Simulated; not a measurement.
# V_S (−1) in a 54-atom cell of MgS (Fm-3m), part 2 of 2

How does the lattice of MgS (Fm-3m) respond to V_S at charge −1, and which states lie at the filling edge? The model is a cell of 54 host atoms with 1 S taken out.

Plane-wave PAW DFT, PBEsol; relaxation and single points of a defect supercell at fixed charge in a uniform background.

So far: The structure; Geometry, PBEsol.

### 3. Single point

Level of this step: plane-wave PAW DFT, PBEsol; single point of a charged defect supercell on the structure relaxed with PBEsol.

The relaxed structure is kept and the sampling changed to a 2×2×2 shifted mesh. This run also reports how far each state near the gap is spread, and the spin density at the nuclei.

The sampling is now a 2×2×2 shifted mesh.

qm1_M1.point/input.yaml reads:

```yaml
crystal:
  checkpoint: "../qm1_M1.relax.run"
  host: checkpoint
total_charge: -1
basis:
  ecutwfc: 420
  xc_grid: 2
hamiltonian:
  xc: pbesol
kpoints:
  mp_grid: { grid: [2, 2, 2], shift: [0.5, 0.5, 0.5] }
magnetization:
  spin_polarized: true
  initial_magnetization: 1
  spin_locking: { lock_magnetization: hard }
scf:
  occupations: { method: fermi_dirac, width: 0.01 }
  max_iter: 100
output:
  forces: true
  eigenvalues: true
  charged_corrections:
    epsilon: 5.53
    static_epsilon: 14.81
    defect_position: [0.5, 0.5, 0.5]
  eigenstates: { localisation: true }
  populations: true
  efg: {}
checkpoint:
  read: "../qm1_M1.relax.run"
  write: "../qm1_M1.point.run"
  compress: false
  write_wavefunctions: false
  write_every: 100000
```

On the command line:

```bash
dft run input.yaml --threads 4 --pin off --max-ram 7536MiB --backend cpu --events-out ev --progress --plain --runs-dir out
```

Numbers of over 12 decimals in the logs are rounded to 6 here.

Log:

```text
[...]
crystal.checkpoint: the structure is that of <dir>, a `relax` run, at its step 5: its result, under pbesol at a charge of -1 e; 53 atoms read, 0 with a starting moment; crystal.structure_sha256 for this input is
[...]
Crystal: 53 atoms, lattice volume = 939.229 Å³
Basis set: ecut = 420 eV, 18197 PW (Γ), exchange–correlation on 150×150×150 points (8 copies of the dense FFT grid, shifted against one another)
Bands: 267, of which v1, the nominal top of the filled ones, is band 214 counted from 1 (213 counted from 0)
Symmetry: 1 space group operations
[...]
k-points: 4 of 8 (time reversal used)
[...]
Stability of the state it starts from, as read at its close in the collinear treatment: not read negative (Ritz values of 1 − χ₀K, real part plus size of imaginary part, from 1.1 to 1.7, by its mixing steps under no symmetry); [...]
Starting moments: Σ|m| = 1 μB on 53 of 53 sites; this step starts from the density that it was given
[...]
SCF iter   7: F=-74699.203023 eV  HF=-74699.203023 eV  |F-HF|=3.30e-9  |Δ(HF+E_count)|=   1.44e-8  Δρ=5.48e-7 (↑4.30e-7 ↓5.48e-7)  dr2=1.11e-8  dr2_m=3.93e-10  M=1.000 μB ∫|m|=1.012 μB  ethr=2.34e-11  ⟨swp⟩=15.2  Hψ=12022  notcnv=0
SCF 1 converged in 7 iterations: F = -74699.203023 eV  dr2 = 1.11e-8
[...]
SCF converged after 7 iterations
[...]
Magnetization: 1.0000 μB (214.0000 up, 213.0000 down)
Absolute magnetization: 1.0128 μB (∫|ρ↑−ρ↓|, with the PAW one-centre terms)
[...]
Per-site moments (μB) at R_I (Å): [(0.014579, 1.075741), (0.00207244, 1.067842), (0.012336, 1.065718), [... 50 left out ...]
Free energy (F): -74699.203023 eV
[...]
Internal energy: -74699.198183 eV  (E = F + TS)
E sigma→0 (E₀):  -74699.200603 eV
Entropy (-TS):   -0.004840 eV (-0.091 meV/atom)
Fermi energy:    9.447937 (↑ 9.543907, ↓ 8.460644) eV
[...]
--- Forces (eV/Å), atoms counted from 1 ---
  atom   1  Mg    -0.00300178     0.00012895     0.00223115
  atom   2  S      0.00459159     0.00255882    -0.00146937
  [... 9 atoms left out ...]
  atom  12  S     -0.00691273     0.00465488     0.00816854
  [... 3 atoms left out ...]
  atom  16  S     -0.01342441     0.01164397    -0.00296331
  [... 11 atoms left out ...]
  atom  28  Mg     0.10216584     0.10786467    -0.10447610
  [... 2 atoms left out ...]
  atom  31  S     -0.00233398     0.01810840    -0.01568905
  atom  32  Mg     0.10333606    -0.11391690     0.10788680
  [... 1 atom left out ...]
  atom  34  Mg     0.10992427    -0.10198394    -0.10061638
  [... 8 atoms left out ...]
  atom  43  S      0.01464908     0.00041708    -0.01103356
  atom  44  Mg    -0.11245471     0.10472016     0.10076043
  [... 1 atom left out ...]
  atom  46  Mg    -0.10359452     0.10900831    -0.10255022
  [... 3 atoms left out ...]
  atom  50  Mg    -0.10517199    -0.10773946     0.11997165
  [... 3 atoms left out ...]
  max |Σ_I F_I| component: 2.59e-7 eV/Å
--- PAW observables at the nuclei: V_zz in 10²¹ V/m², potentials from the cell's mean, atoms counted from 1 ---
  [... 22 lines on atoms farther from the defect left out ...]
  atom  12  S  V_zz =    +1.678509   η = 0.4511   by run symmetry: allowed
            electrostatic potential = -1633.143235 V   contact ρ = 19697.557784 e/Å³   contact ρ_s (e/Å³): all electrons +0.298064, valence +0.293778
  [... 6 lines on atoms farther from the defect left out ...]
  atom  16  S  V_zz =    +1.686286   η = 0.4501   by run symmetry: allowed
[...]
atom  28  Mg V_zz =    +0.535123   η = 0.0381   by run symmetry: allowed
[...]
atom  31  S  V_zz =    +1.698473   η = 0.4548   by run symmetry: allowed
[...]
atom  32  Mg V_zz =    +0.526382   η = 0.0505   by run symmetry: allowed
[...]
atom  34  Mg V_zz =    +0.532775   η = 0.0392   by run symmetry: allowed
[...]
atom  43  S  V_zz =    +1.701511   η = 0.4568   by run symmetry: allowed
[...]
atom  44  Mg V_zz =    +0.530088   η = 0.0398   by run symmetry: allowed
[...]
atom  46  Mg V_zz =    +0.533301   η = 0.0377   by run symmetry: allowed
[...]
atom  50  Mg V_zz =    +0.523772   η = 0.0391   by run symmetry: allowed
[...]
--- Charged-cell corrections in eV (Makov–Payne, q = -1.000 e, ε = 5.530 of the electrons, 14.810 with the ions) ---
[...]
E_corr1          = +0.383983  (monopole, q²α_M/2εL)
  F Makov-Payne    = n/a  (the rows are of the electrons' constant alone; dft place-levels tells what screens the charge)
[...]
--- Band table (eV; the first three rows and the last of 8) ---
[...]
[... further k-points left out ...]
--- Löwdin populations: 53 sites ---
  site symbol       q [e]    m [muB]
     0     Mg      8.5976     0.0301
     1      S      7.2872     0.0005
  [... 9 atoms left out ...]
    11      S      7.2846     0.0031
  [... 3 atoms left out ...]
    15      S      7.2847     0.0031
  [... 11 atoms left out ...]
    27     Mg      8.7326     0.0471
  [... 2 atoms left out ...]
    30      S      7.2848     0.0031
    31     Mg      8.7362     0.0472
  [... 1 atom left out ...]
    33     Mg      8.7344     0.0473
  [... 8 atoms left out ...]
    42      S      7.2848     0.0031
    43     Mg      8.7355     0.0472
  [... 1 atom left out ...]
    45     Mg      8.7340     0.0473
  [... 3 atoms left out ...]
    49     Mg      8.7382     0.0469
  [... 3 atoms left out ...]
  spilling = 0.011214 (of n_electrons = 427.000000)
```

Elapsed: 2.2 min, on 4 threads of Arm Neoverse V2, shared host; peak memory 4.8 GiB.

Under PBEsol at a 2×2×2 shifted mesh the largest force component on this structure is 0.18 eV/Å, so it isn't at rest in these settings.

States next to the filling edge at the first k-point, on the run's own zero (eigenstates.tsv). The participation number counts the atoms that a state is spread over, of 53; bands count from 0.

| spin | band | energy (eV) | occupation | participation | largest share on | share |
| --- | --- | --- | --- | --- | --- | --- |
| down | 207 | 5.802 | 1.00 | 28.4 | S24 | 0.05 |
| down | 208 | 5.917 | 1.00 | 28.3 | S37 | 0.06 |
| down | 209 | 5.917 | 1.00 | 28.3 | S14 | 0.06 |
| down | 210 | 6.182 | 1.00 | 28.2 | S37 | 0.05 |
| down | 211 | 6.183 | 1.00 | 28.2 | S49 | 0.06 |
| down | 212 | 7.245 | 1.00 | 13.6 | Mg50 | 0.11 |
| down | 213 | 9.663 | 0.00 | 24.9 | Mg50 | 0.07 |
| down | 214 | 9.906 | 0.00 | 38.3 | Mg30 | 0.05 |
| down | 215 | 9.906 | 0.00 | 38.3 | Mg15 | 0.05 |
| down | 216 | 9.987 | 0.00 | 34.3 | Mg52 | 0.07 |
| down | 217 | 10.201 | 0.00 | 40.7 | Mg30 | 0.05 |
| up | 207 | 5.793 | 1.00 | 28.5 | S24 | 0.05 |
| up | 208 | 5.908 | 1.00 | 28.3 | S37 | 0.06 |
| up | 209 | 5.908 | 1.00 | 28.3 | S14 | 0.06 |
| up | 210 | 6.174 | 1.00 | 28.2 | S37 | 0.06 |
| up | 211 | 6.174 | 1.00 | 28.2 | S49 | 0.06 |
| up | 212 | 7.147 | 1.00 | 13.9 | Mg50 | 0.11 |
| up | 213 | 9.598 | 0.01 | 24.1 | Mg50 | 0.07 |
| up | 214 | 9.864 | 0.00 | 38.5 | Mg30 | 0.05 |
| up | 215 | 9.864 | 0.00 | 38.5 | Mg15 | 0.05 |
| up | 216 | 9.946 | 0.00 | 34.8 | Mg52 | 0.07 |
| up | 217 | 10.152 | 0.00 | 40.2 | Mg32 | 0.05 |

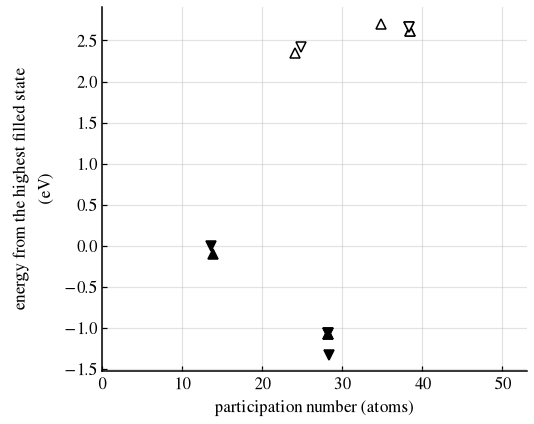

States next to the filling edge at the first k-point: energy against spread. Filled marks are occupied, open marks empty; triangles up and down are the spins.

Valence electrons by atom (Löwdin), nearest atoms first, with the excess over far atoms of the same element, which can also hold differences between inequivalent host sites (the log counts sites from 0):

| atom | distance from the centre (Å) | electrons | excess |
| --- | --- | --- | --- |
| Mg50 | 2.46 | 8.738 | 0.152 |
| Mg32 | 2.46 | 8.736 | 0.150 |
| Mg44 | 2.47 | 8.735 | 0.149 |
| Mg34 | 2.47 | 8.734 | 0.148 |
| Mg46 | 2.47 | 8.734 | 0.148 |
| Mg28 | 2.48 | 8.733 | 0.147 |
| S12 | 3.64 | 7.285 | -0.006 |
| S31 | 3.64 | 7.285 | -0.006 |

The atoms' spheres hold 0.45 of the 1 μB, none over 0.03 μB.

Isotropic hyperfine couplings from the contact spin densities (Fermi contact term with core polarisation, no dipolar part), the largest:

| atom | isotope | distance from the centre (Å) | contact spin density (e/Å³) | A (MHz) |
| --- | --- | --- | --- | --- |
| Mg46 | 25Mg | 2.47 | 0.785 | -31.8 |
| Mg34 | 25Mg | 2.47 | 0.785 | -31.8 |
| Mg32 | 25Mg | 2.46 | 0.784 | -31.8 |
| Mg44 | 25Mg | 2.47 | 0.784 | -31.8 |
| Mg28 | 25Mg | 2.48 | 0.782 | -31.7 |
| Mg50 | 25Mg | 2.46 | 0.781 | -31.7 |
| Mg1 | 25Mg | 7.77 | 0.610 | -24.7 |
| Mg38 | 25Mg | 5.80 | 0.506 | -20.5 |
| Mg30 | 25Mg | 5.80 | 0.506 | -20.5 |
| Mg15 | 25Mg | 5.80 | 0.505 | -20.5 |

From the caveats of place-levels on the PBEsol run of this state at a 2×2×2 shifted mesh, each cut to its opening words:

- charge −1 (1 μB): it parts from the run at its places by a charge that spreads by about 2.7 Å along one vector (1.6 Å or more is wide), by its potential at epsilon 5.53, taken [...]
- charge −1 (1 μB): a band-filling correction moves a carrier to the host's band edge, which changes its energy by -0.450 eV
- charge −1 (1 μB): its alignment with the host at atomic sites is doubtful: the cell is too small to show whether the defect's potential has decayed: take a larger one
- charge −1 (1 μB): the host's ions (past the first shell or, of a walk that freed a part, those that it held) aren't shown at rest: they stand up to 0.040 Å off their sites, 0.14 [...]
- charge −1 (1 μB): its moments are held at its close (magnetization.spin_locking), by a field of 0.096 eV a Bohr magneton, and its energy and levels are of the state that this [...]

### 4. Results

```yaml
charge: −1
total_moment: 1.00 μB, locked in the input
energy_gained_in_the_first_finished_relaxation_of_this_state_as_set_up: 0.50 eV, from the randomly displaced start
largest_displacement_from_the_ideal_sites: 0.14 Å
atoms_nearest_to_the_centre: Mg 2.46, Mg 2.46, Mg 2.47, Mg 2.47, Mg 2.47, Mg 2.48 Å
states_at_the_filling_edge: filled in part
```

In words: At charge −1 the cell relaxes by 0.50 eV from its start (a figure that depends in part on that start) in its first finished relaxation; after the last one (PBEsol) atoms stand up to 0.14 Å from the ideal sites. place-levels (PBEsol) holds charge −1 at 1 μB, and puts (0/−1) at 2.82 eV (with band filling) above the valence top, with a gap of 2.73 eV. The energy fell by 0.499 eV from the randomly displaced start; against the sites as typed, Mg50 ends farthest off, by 0.14 Å. Against a neutral run at the same places, place-levels reads the difference in charge as wide (2.67 Å where it is widest against the cell, wide from 1.55 Å); the carrier so read can be that of either run. Under PBEsol at a 2×2×2 shifted mesh, some levels at the filling edge are filled in part, under a smearing of 0.01 eV. Under PBEsol at a 2×2×2 shifted mesh, the place-levels run that reads this state adds a band-filling term of -0.45 eV, which it does where it finds carriers beyond a band edge of the host. Under PBEsol the spin or a carrier reads as spread out; as far as it is, those hyperfine couplings shrink as the cell grows and aren't those of a centre alone. Keep in mind: PBEsol makes the gap too small and tends to spread out bound carriers; force components of up to 0.18 eV/Å remain in a run at the final settings.

[Logs are printed without paths, hosts, clocks, repeated set-up lines and the standing remarks that a program may print on its own settings, such as how far it seeks lower states.]

[Hosts, paths, dates, database ids (printed as entryN), source tags and the programs' standing remarks are cut or masked in the printed files.]

[A defect's name tells the site on which it was built; relaxed atoms can leave that site.]

[For some hosts the program warned that the k-mesh of the response run may be too coarse for force constants and the static dielectric constant; such warnings are not shown here.]
